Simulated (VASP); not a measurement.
# PrHg: which moments are parallel?

PrHg in the cubic space group Pm3̄m. Collinear spins, PBEsol in VASP. Arrows show the moments; their direction in space is only a way to draw them. Other atoms are drawn small. Thin lines mark a cell that repeats in the calculation.

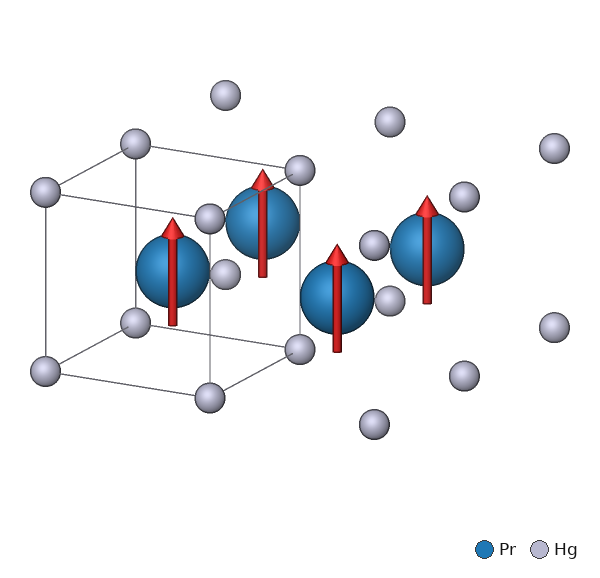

The Pr atoms carry 2.17 μB each, as VASP attributes them to the atoms. The cell that ran holds one such atom, so the moments of all Pr atoms are parallel by construction. Whether this order is the lowest in energy takes runs of other orders to tell.

Measured cost: 29 s on 4 MPI ranks of Intel Xeon Platinum 8259CL at 2.50GHz (Skylake/Cascade Lake), shared host (VASP, SCF, PBEsol, spin-polarised, PrHg, 2 atoms, k-mesh 7×7×7, cutoff 410 eV).
